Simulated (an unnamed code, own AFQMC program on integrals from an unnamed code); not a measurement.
# CH4Si (singlet): AFQMC on the coupled-cluster ladder at scale of all distances = 1.000, 6-31G

How near does AFQMC come to the top of the ladder for CH4Si (singlet)?

Method: 6-31G, frozen cores; program: unnamed code, Gaussian basis, and an in-house AFQMC program on its integrals; all values are calculated.

The runs, in order: PBE (unrestricted); r2SCAN (unrestricted); PBE0 (unrestricted); B3LYP (unrestricted); wB97M-V (unrestricted); B2PLYP (unrestricted); CCSD(T) on RHF; CCSDT(Q) on RHF; Phaseless AFQMC, CISD trial on RHF; Phaseless AFQMC, single-determinant trial on RHF; Free-projection AFQMC, CISD trial on RHF; Phaseless AFQMC, first-order trial on RHF; Phaseless AFQMC, CID trial on RHF; UHF; CCSD(T) on UHF; CCSDT(Q) on UHF; Phaseless AFQMC, CISD trial on UHF; Phaseless AFQMC, single-determinant trial on UHF; Free-projection AFQMC, CISD trial on UHF; Phaseless AFQMC, CID trial on UHF.

9 further runs of the same task are left out: 9 that didn't finish.

## (1) What is computed

The geometry derives from a PBE0/def2-TZVP stationary point (not a proven minimum). All distances are scaled together.

6 atoms, charge 0, spin multiplicity 1.

Atoms are counted from 1 here; the program's logs count them from 0.

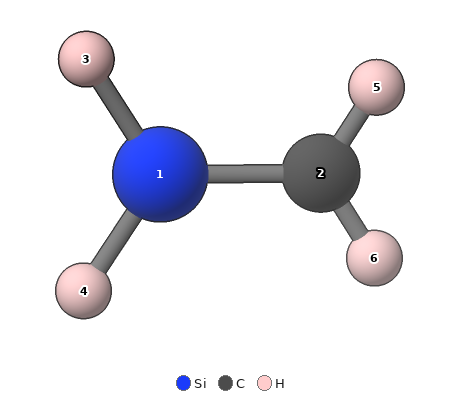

The structure; silicon blue, carbon dark grey, hydrogen pink; atoms are numbered from 1 in the order of the file.

## (2) PBE (unrestricted)

in.yaml

```yaml
crystal:
  periodic: [false, false, false]
  atoms:
    - {symbol: Si, position_ang: [0.000000, 0.000000, 0.529889]}
    - {symbol: C, position_ang: [0.000000, 0.000000, -1.168891]}
    - {symbol: H, position_ang: [0.000000, 1.244456, 1.327628]}
    - {symbol: H, position_ang: [0.000000, -1.244456, 1.327628]}
    - {symbol: H, position_ang: [0.000000, 0.917470, -1.745809]}
    - {symbol: H, position_ang: [0.000000, -0.917470, -1.745809]}
basis:
  gaussian: {orbitals: 6-31G}
magnetization: {spin_polarized: true, initial_magnetization: 0}
hamiltonian: {xc: {name: PBE}}
output: {orbitals: {seedname: orbitals}}
```

Launch:

```bash
$ dft run in.yaml --threads 1 --pin off --events-out ev --progress --plain --max-ram 1382MiB
```

The log of the run, shortened:

```text
Functional definition: PBE
  name "PBE"
  cite "Perdew, Burke & Ernzerhof, Phys. Rev. Lett. 77, 3865 (1996) doi:10.1103/PhysRevLett.77.3865"
  parent pbe
[...]
395 factors; integrals over basis functions are off by at most 2.6e-4 eV
[...]
mean field -8970.90165647 eV, -329.6745551796 hartree, gradient 1.8e-5 eV, S^2 0.000000; 0 other end points of the search recorded, 0 dependent functions left out
reference -8970.90168415 eV, -329.6745561968 hartree; 12, 12 occupied and 18, 18 virtual orbitals, 395 factors
Total energy: -8970.90168415 eV, -329.6745561968 hartree
```

It took 0.9 s on 1 thread of Arm Neoverse V1, shared host.

From the report: ⟨S²⟩ of the determinant 0.000 (pure singlet: 0.00).

## (3) r2SCAN (unrestricted)

Changes to in.yaml since step 2:

```diff
@@ -12,3 +12,2 @@
 magnetization: {spin_polarized: true, initial_magnetization: 0}
-hamiltonian: {xc: {name: PBE}}
-output: {orbitals: {seedname: orbitals}}
+hamiltonian: {xc: {name: r2SCAN}}
```

The command is unchanged.

The log of the run, shortened:

```text
Functional definition: r2SCAN
  name "r2SCAN"
  cite "Furness, Kaplan, Ning, Perdew & Sun, J. Phys. Chem. Lett. 11, 8208 (2020) doi:10.1021/acs.jpclett.0c02405"
  cite "Furness, Kaplan, Ning, Perdew & Sun, J. Phys. Chem. Lett. 11, 9248 (2020) doi:10.1021/acs.jpclett.0c03077"
  parent r2scan
[...]
395 factors; integrals over basis functions are off by at most 2.6e-4 eV
[...]
mean field -8975.06296259 eV, -329.8274803591 hartree, gradient 3.6e-5 eV, S^2 0.000000; 1 other end points of the search recorded, 0 dependent functions left out
reference -8975.06297184 eV, -329.8274806990 hartree; 12, 12 occupied and 18, 18 virtual orbitals, 395 factors
Total energy: -8975.06297184 eV, -329.8274806990 hartree
```

Run time: 2.2 s. Hardware: 1 thread of Arm Neoverse V1, shared host.

From the report: ⟨S²⟩ of the determinant 0.000 (pure singlet: 0.00).

## (4) PBE0 (unrestricted)

Changes to in.yaml since step 3:

```diff
@@ -12,2 +12,3 @@
 magnetization: {spin_polarized: true, initial_magnetization: 0}
-hamiltonian: {xc: {name: r2SCAN}}
+hamiltonian: {xc: {name: PBE0}}
+output: {orbitals: {seedname: orbitals}}
```

The command is unchanged.

The log of the run, shortened:

```text
Functional definition: PBE0
  name "PBE0"
  cite "Adamo & Barone, J. Chem. Phys. 110, 6158 (1999) doi:10.1063/1.478522"
  cite "Perdew, Burke & Ernzerhof, Phys. Rev. Lett. 77, 3865 (1996) doi:10.1103/PhysRevLett.77.3865"
  parent pbe
[...]
395 factors; integrals over basis functions are off by at most 2.6e-4 eV
[...]
mean field -8971.73298546 eV, -329.7051059565 hartree, gradient 2.6e-6 eV, S^2 0.000000; 1 other end points of the search recorded, 0 dependent functions left out
reference -8971.73300623 eV, -329.7051067198 hartree; 12, 12 occupied and 18, 18 virtual orbitals, 395 factors
Total energy: -8971.73300623 eV, -329.7051067198 hartree
```

Wall time 1.2 s (1 thread of Arm Neoverse V1, shared host).

From the report: ⟨S²⟩ of the determinant 0.000 (pure singlet: 0.00).

## (5) B3LYP (unrestricted)

Changes to in.yaml since step 4:

```diff
@@ -12,3 +12,2 @@
 magnetization: {spin_polarized: true, initial_magnetization: 0}
-hamiltonian: {xc: {name: PBE0}}
-output: {orbitals: {seedname: orbitals}}
+hamiltonian: {xc: {name: B3LYP}}
```

Same command.

The log of the run, shortened:

```text
Functional definition: B3LYP
  name "B3LYP"
  cite "Stephens, Devlin, Chabalowski & Frisch, J. Phys. Chem. 98, 11623 (1994) doi:10.1021/j100096a001"
  cite "Becke, Phys. Rev. A 38, 3098 (1988) doi:10.1103/PhysRevA.38.3098"
  cite "Lee, Yang & Parr, Phys. Rev. B 37, 785 (1988) doi:10.1103/PhysRevB.37.785"
  cite "Vosko, Wilk & Nusair, Can. J. Phys. 58, 1200 (1980) doi:10.1139/p80-159"
[...]
395 factors; integrals over basis functions are off by at most 2.6e-4 eV
[...]
mean field -8977.21791528 eV, -329.9066734095 hartree, gradient 5.4e-5 eV, S^2 0.000000; 1 other end points of the search recorded, 0 dependent functions left out
reference -8977.21810437 eV, -329.9066803586 hartree; 12, 12 occupied and 18, 18 virtual orbitals, 395 factors
Total energy: -8977.21810437 eV, -329.9066803586 hartree
```

It took 1.2 s on 1 thread of Arm Neoverse V1, shared host.

From the report: ⟨S²⟩ of the determinant 0.000 (pure singlet: 0.00).

## (6) wB97M-V (unrestricted)

Changes to in.yaml since step 5:

```diff
@@ -12,2 +12,3 @@
 magnetization: {spin_polarized: true, initial_magnetization: 0}
-hamiltonian: {xc: {name: B3LYP}}
+hamiltonian: {xc: {name: wB97M-V}}
+output: {orbitals: {seedname: orbitals}}
```

Launched as before.

The log of the run, shortened:

```text
Functional definition: wB97M-V
  name "wB97M-V"
  cite "Mardirossian & Head-Gordon, J. Chem. Phys. 144, 214110 (2016) doi:10.1063/1.4952647"
  cite "Becke, J. Chem. Phys. 107, 8554 (1997) doi:10.1063/1.475007"
  cite "Vydrov & Van Voorhis, J. Chem. Phys. 133, 244103 (2010) doi:10.1063/1.3521275"
  # Of w^i u^j: cxij and so on, Table III.
[...]
  gx(w, u) = 1 - cx + cx01*u + cx10*w
[...]
395 factors; integrals over basis functions are off by at most 2.6e-4 eV
155 factors; integrals over basis functions are off by at most 3.9e-6 eV
[...]
mean field -8975.08459325 eV, -329.8282752712 hartree, gradient 7.4e-5 eV, S^2 0.000000; 0 other end points of the search recorded, 0 dependent functions left out
reference -8975.08462746 eV, -329.8282765281 hartree; 12, 12 occupied and 18, 18 virtual orbitals, 395 factors
Total energy: -8975.08462746 eV, -329.8282765281 hartree
```

Run time: 5.5 s. Hardware: 1 thread of Arm Neoverse V1, shared host.

From the report: ⟨S²⟩ of the determinant 0.000 (pure singlet: 0.00).

## (7) B2PLYP (unrestricted)

Changes to in.yaml since step 6:

```diff
@@ -12,3 +12,3 @@
 magnetization: {spin_polarized: true, initial_magnetization: 0}
-hamiltonian: {xc: {name: wB97M-V}}
-output: {orbitals: {seedname: orbitals}}
+hamiltonian: {xc: {name: B2PLYP}}
+correlation: {electrons: outside_noble_gas}
```

The command is unchanged.

The log of the run, shortened:

```text
Functional definition: B2PLYP
  name "B2PLYP"
  cite "Grimme, J. Chem. Phys. 124, 034108 (2006) doi:10.1063/1.2148954"
  cite "Becke, Phys. Rev. A 38, 3098 (1988) doi:10.1103/PhysRevA.38.3098"
  cite "Lee, Yang & Parr, Phys. Rev. B 37, 785 (1988) doi:10.1103/PhysRevB.37.785"
[...]
395 factors; integrals over basis functions are off by at most 2.6e-4 eV
[...]
mean field -8969.23940838 eV, -329.6134686890 hartree, gradient 2.7e-6 eV, S^2 0.000000; 2 other end points of the search recorded, 0 dependent functions left out
6 core orbitals not correlated: weight in the atoms' cores, before any rotation towards them, 1.000 or more for the frozen orbitals, at most 0.000 for the correlated occupied ones
reference -8969.23952827 eV, -329.6134730951 hartree; 6, 6 occupied and 18, 18 virtual orbitals, 395 factors
second order -5.42490356 eV of doubles, -0.00000000 eV of singles
Total energy: -8970.70425223 eV, -329.6673007079 hartree
```

Run time: 1.4 s. Hardware: 1 thread of Arm Neoverse V1, shared host.

From the report: ⟨S²⟩ of the determinant 0.000 (pure singlet: 0.00).

## (8) CCSD(T) on RHF

Changes to in.yaml since step 7:

```diff
@@ -11,4 +11,3 @@
   gaussian: {orbitals: 6-31G}
-magnetization: {spin_polarized: true, initial_magnetization: 0}
-hamiltonian: {xc: {name: B2PLYP}}
-correlation: {electrons: outside_noble_gas}
+magnetization: {spin_polarized: false}
+correlation: {method: ccsd_t, electrons: outside_noble_gas, hamiltonian_folder: ham}
```

The command is unchanged.

The log of the run, shortened:

```text
Functional definition: HF
  name "HF"
  cite "Fock, Z. Phys. 61, 126 (1930) doi:10.1007/BF01340294"
  parent pbe
[...]
395 factors; integrals over basis functions are off by at most 2.6e-4 eV
[...]
mean field -8952.10902599 eV, -328.9839387478 hartree, gradient 1.6e-6 eV, S^2 0.000000; 0 other end points of the search recorded, 0 dependent functions left out; unrestricted orbitals would lower it
[...]
reference -8952.10902599 eV, -328.9839387478 hartree; 6, 6 occupied and 18, 18 virtual orbitals, 395 factors
second order -4.19662007 eV of doubles, -0.00000000 eV of singles
cycle   1  -4.63419384 eV  change   -4.4e-1 eV  update   7.3e-2
[...]
cycle   9  -4.98641746 eV  change    6.0e-6 eV  update   4.9e-6
perturbative correction -0.13479009 eV, -0.0049534443 hartree
Total energy: -8957.23023354 eV, -329.1721396539 hartree
```

Run time: 0.39 s. Hardware: 1 thread of Arm Neoverse V1, shared host.

From the report: correlation -5.1212 eV; T1 0.012; largest double amplitude 0.19.

This run also writes the integrals to the folder ham.

## (9) CCSDT(Q) on RHF

Changes to in.yaml since step 8:

```diff
@@ -12,2 +12,2 @@
 magnetization: {spin_polarized: false}
-correlation: {method: ccsd_t, electrons: outside_noble_gas, hamiltonian_folder: ham}
+correlation: {method: ccsdt_q, electrons: outside_noble_gas}
```

Launched as before.

The log of the run, shortened:

```text
Functional definition: HF
  name "HF"
  cite "Fock, Z. Phys. 61, 126 (1930) doi:10.1007/BF01340294"
  parent pbe
[...]
683 factors; integrals over basis functions are off by at most 2.0e-7 eV
[...]
mean field -8952.10915111 eV, -328.9839433459 hartree, gradient 1.6e-6 eV, S^2 0.000000; 0 other end points of the search recorded, 0 dependent functions left out; unrestricted orbitals would lower it
[...]
reference -8952.10915111 eV, -328.9839433459 hartree; 6, 6 occupied and 18, 18 virtual orbitals, 683 factors
second order -4.19668045 eV of doubles, -0.00000000 eV of singles
cycle   1  -4.63421544 eV  change   -4.4e-1 eV  update   8.1e-2
[...]
cycle  12  -5.13389327 eV  change   -8.8e-8 eV  update   7.9e-7
perturbative correction -0.01149904 eV, -0.0004225821 hartree
Total energy: -8957.25454343 eV, -329.1730330257 hartree
```

Run time: 1.8 s. Hardware: 1 thread of Arm Neoverse V1, shared host.

From the report: correlation -5.1454 eV; T1 0.012; largest double amplitude 0.20.

## (10) Phaseless AFQMC, CISD trial on RHF

It reads the integrals that the CCSD(T) run on this determinant wrote.

Launch:

```bash
$ afqmc ham --method phaseless --trial cisd --walkers 180 --populations 1 --least-time 40 --time-step 0.005 --steps-per-block 50 --equilibration-blocks 28 --max-blocks 300 --target-error 0.00042 --factor-cut 1e-05 --seed 6613 --release-times 0.24,0.51,0.99,1.62,2.4 --release-step 0.03 --release-every 4 --taylor-order 6
```

The log of the run:

```text
orbitals 24  electrons 6 6  factors 170 of 395
reference energy -328.98393875 Eh
CCSD correlation -0.18324738 Eh in 10 cycles, weight of the determinant in the CISD state 0.8787
energy of the start -329.167186 Eh
 block  time / (1/Eh)  mean weight  energy / Eh
     1     0.250  0.9991  -329.164728
     2     0.500  1.0000  -329.166190
     3     0.750  0.9997  -329.166701
     4     1.000  1.0005  -329.167087
     5     1.250  1.0013  -329.168362
     6     1.500  1.0001  -329.170410
     7     1.750  0.9999  -329.169890
     8     2.000  1.0001  -329.170484
     9     2.250  1.0005  -329.170201
    10     2.500  1.0002  -329.169338
    11     2.750  1.0002  -329.171732
    16     4.000  1.0010  -329.172659
    21     5.250  0.9991  -329.172409
    26     6.500  0.9986  -329.168091
    31     7.750  0.9993  -329.169912
    36     9.000  1.0002  -329.173007
    41    10.250  1.0001  -329.170095
    46    11.500  1.0009  -329.176675
    51    12.750  1.0003  -329.177626
    56    14.000  1.0005  -329.173426
    61    15.250  0.9996  -329.178603
    66    16.500  0.9999  -329.170878
    71    17.750  1.0000  -329.169853
    76    19.000  1.0002  -329.173188
    81    20.250  1.0013  -329.175975
    86    21.500  1.0002  -329.170901
    91    22.750  0.9997  -329.172494
    96    24.000  0.9990  -329.170666
   101    25.250  1.0005  -329.170933
   106    26.500  0.9997  -329.171469
   111    27.750  1.0003  -329.171915
   116    29.000  0.9994  -329.177137
   121    30.250  0.9993  -329.171801
   126    31.500  0.9989  -329.170877
   131    32.750  1.0007  -329.175952
   136    34.000  1.0001  -329.173128
   141    35.250  0.9998  -329.176327
   146    36.500  0.9999  -329.170375
   151    37.750  1.0005  -329.169504
   156    39.000  1.0001  -329.171903
   161    40.250  1.0000  -329.170326
   166    41.500  1.0009  -329.171300
   171    42.750  1.0000  -329.169706
   176    44.000  1.0006  -329.169741
   181    45.250  0.9992  -329.167476
   186    46.500  0.9992  -329.171817
   191    47.750  1.0005  -329.173113
   196    49.000  0.9992  -329.173960
   201    50.250  0.9989  -329.168110
   206    51.500  0.9995  -329.171299
blocks merged  error / Eh  count
     1  0.000220  180
     2  0.000269  90
     4  0.000319  45
     8  0.000394  22
    16  0.000478  11
released: time / (1/Eh)  energy / Eh  error  mean overlap
  0.24  -329.172378  0.000412  1.0078
  0.51  -329.172870  0.000289  1.0101
  0.99  -329.172748  0.000212  1.0053
  1.62  -329.172396  0.000249  1.0123
  2.40  -329.172688  0.000328  1.0159
energy -329.172380 +/- 0.000394 Eh
```

Energy -8957.2368 ± 0.0107 eV. Caveats: constraint bias not in the error. The error still grows with block length (0.0087 to 0.0130 eV), so the bar may be too small.

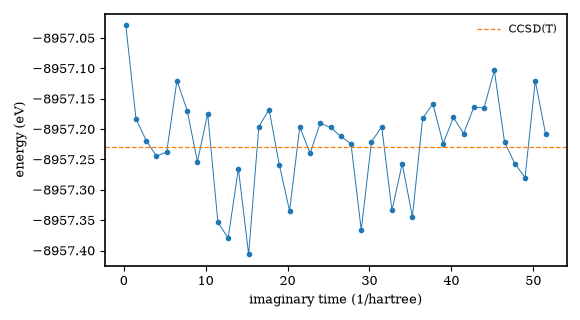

Block energies along the walk.

## (11) Phaseless AFQMC, single-determinant trial on RHF

It reads the integrals that the CCSD(T) run on this determinant wrote.

Launch:

```bash
$ afqmc ham --method phaseless --trial hf --walkers 360 --populations 1 --least-time 40 --time-step 0.005 --steps-per-block 20 --equilibration-blocks 112 --max-blocks 600 --target-error 0.00126 --factor-cut 1e-05 --seed 1329 --taylor-order 6
```

The log of the run:

```text
orbitals 24  electrons 6 6  factors 170 of 395
reference energy -328.98393875 Eh
CCSD correlation -0.18324738 Eh in 10 cycles, weight of the determinant in the CISD state 0.8787
energy of the start -328.983939 Eh
 block  time / (1/Eh)  mean weight  energy / Eh
     1     0.100  1.0007  -329.015770
     2     0.200  1.0009  -329.039768
     3     0.300  1.0004  -329.064685
     4     0.400  1.0012  -329.077486
     5     0.500  1.0015  -329.089468
     6     0.600  1.0009  -329.100100
     7     0.700  1.0016  -329.118034
     8     0.800  1.0008  -329.126872
     9     0.900  1.0014  -329.134209
    10     1.000  1.0005  -329.138887
    18     1.800  1.0008  -329.140108
    35     3.500  0.9999  -329.163615
    52     5.200  0.9995  -329.167286
    69     6.900  0.9994  -329.171018
    86     8.600  1.0004  -329.185529
   103    10.300  0.9995  -329.186349
   120    12.000  1.0001  -329.185395
   137    13.700  1.0005  -329.162161
   154    15.400  1.0002  -329.172560
   171    17.100  0.9995  -329.207375
   188    18.800  0.9990  -329.175319
   205    20.500  0.9995  -329.185837
   222    22.200  0.9995  -329.199431
   239    23.900  1.0007  -329.179078
   256    25.600  0.9993  -329.166983
   273    27.300  0.9997  -329.189495
   290    29.000  0.9998  -329.168674
   307    30.700  0.9999  -329.163377
   324    32.400  0.9998  -329.153525
   341    34.100  1.0006  -329.163081
   358    35.800  0.9995  -329.179670
   375    37.500  0.9993  -329.165291
   392    39.200  1.0001  -329.154932
   409    40.900  1.0005  -329.158050
   426    42.600  0.9997  -329.157942
   443    44.300  0.9990  -329.152633
   460    46.000  1.0004  -329.161184
   477    47.700  0.9996  -329.177840
   494    49.400  0.9999  -329.174121
   511    51.100  0.9992  -329.169612
   528    52.800  1.0002  -329.161395
   545    54.500  0.9991  -329.184024
   562    56.200  1.0003  -329.180711
   579    57.900  1.0010  -329.165583
   596    59.600  0.9996  -329.150234
   613    61.300  1.0006  -329.193800
   630    63.000  0.9998  -329.172905
   647    64.700  1.0007  -329.182003
   664    66.400  1.0002  -329.178746
   681    68.100  1.0003  -329.163508
   698    69.800  0.9998  -329.173469
blocks merged  error / Eh  count
     1  0.000587  600
     2  0.000798  300
     4  0.001065  150
     8  0.001400  75
    16  0.001772  37
    32  0.002347  18
    64  0.002793  9
energy -329.171982 +/- 0.002347 Eh
```

Energy -8957.2260 ± 0.0639 eV. The run doesn't count as converged. Caveats: constraint bias not in the error; error not settled; error above the target.

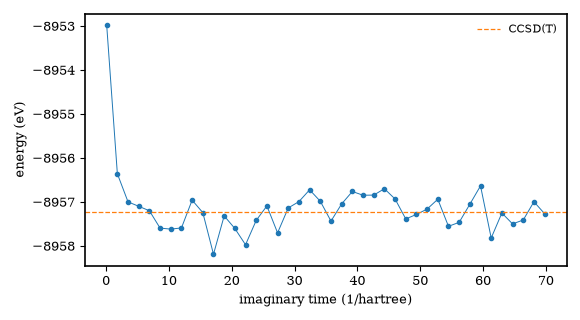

Block energies along the walk.

## (12) Free-projection AFQMC, CISD trial on RHF

It reads the integrals that the CCSD(T) run on this determinant wrote.

Launch:

```bash
$ afqmc ham --method free --trial cisd --walkers 180 --time-step 0.03 --max-blocks 80 --target-error 0.00042 --factor-cut 1e-05 --seed 247 --times 0,0.21,0.42,0.81,1.2,1.8,2.4,3 --taylor-order 8
```

The log of the run:

```text
orbitals 24  electrons 6 6  factors 170 of 395
reference energy -328.98393875 Eh
CCSD correlation -0.18324738 Eh in 10 cycles, weight of the determinant in the CISD state 0.8787
repeat  energy at the last time / Eh  error
    10  -329.173434  0.000355
    20  -329.173353  0.000346
    30  -329.173123  0.000329
time / (1/Eh)  energy / Eh  error  mean overlap
  0.00  -329.167492  0.000412  1.1376
  0.21  -329.169703  0.000282  1.1374
  0.42  -329.170854  0.000247  1.1449
  0.81  -329.171676  0.000280  1.1481
  1.20  -329.172295  0.000277  1.1480
  1.80  -329.172870  0.000351  1.1504
  2.40  -329.173100  0.000298  1.1486
  3.00  -329.173078  0.000322  1.1506
energy -329.173078 +/- 0.000322 Eh
```

Energy -8957.2558 ± 0.0088 eV. Caveats: remainder of the start not in the error.

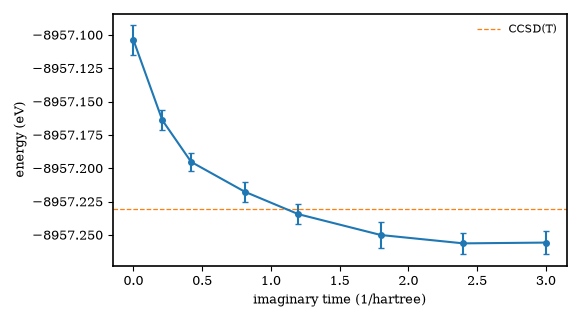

Energy against projection time, with error bars.

## (13) Phaseless AFQMC, first-order trial on RHF (settings varied)

It reads the integrals that the CCSD(T) run on this determinant wrote.

Launch:

```bash
$ afqmc ham --method phaseless --trial mp1 --walkers 80 --populations 1 --least-time 40 --time-step 0.04 --steps-per-block 50 --equilibration-blocks 3 --max-blocks 20 --target-error 0.00084 --factor-cut 1e-05 --seed 8374 --release-times 0.3,0.6,0.9,1.2 --release-step 0.1 --release-every 1 --taylor-order 4
```

The log of the run:

```text
orbitals 24  electrons 6 6  factors 170 of 395
reference energy -328.98393875 Eh
CCSD correlation -0.18324738 Eh in 10 cycles, weight of the determinant in the CISD state 0.8787
energy of the start -329.138161 Eh
 block  time / (1/Eh)  mean weight  energy / Eh
     1     2.000  1.0010  -329.165841
     2     4.000  1.0103  -329.167575
     3     6.000  0.9884  -329.174824
     4     8.000  1.0086  -329.163865
     5    10.000  1.0002  -329.165200
     6    12.000  0.9991  -329.168486
     7    14.000  1.0096  -329.174187
     8    16.000  0.9973  -329.175676
     9    18.000  0.9894  -329.180996
    10    20.000  0.9966  -329.192827
    11    22.000  0.9926  -329.168460
    12    24.000  1.0009  -329.172941
    13    26.000  0.9845  -329.173214
    14    28.000  0.9977  -329.177930
    15    30.000  1.0040  -329.171434
    16    32.000  0.9930  -329.169314
    17    34.000  0.9983  -329.175885
    18    36.000  1.0079  -329.167124
    19    38.000  0.9890  -329.172203
    20    40.000  1.0139  -329.168658
    21    42.000  0.9982  -329.169775
    22    44.000  1.0110  -329.176634
    23    46.000  0.9995  -329.170165
blocks merged  error / Eh  count
     1  0.001436  20
     2  0.001452  10
released: time / (1/Eh)  energy / Eh  error  mean overlap
  0.30  -329.171485  0.001146  1.0079
  0.60  -329.172437  0.001205  1.0134
  0.90  -329.172347  0.001004  1.0224
  1.20  -329.172674  0.001108  1.0279
energy -329.172736 +/- 0.001436 Eh
```

Hardware: 1 thread of Arm Neoverse V1, shared host.

Energy -8957.2465 ± 0.0391 eV. The run doesn't count as converged. Caveats: constraint bias not in the error; error not settled; error above the target.

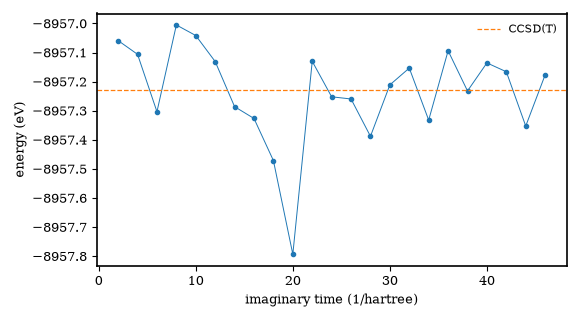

Block energies along the walk.

(Continued in part 2 of 2.)
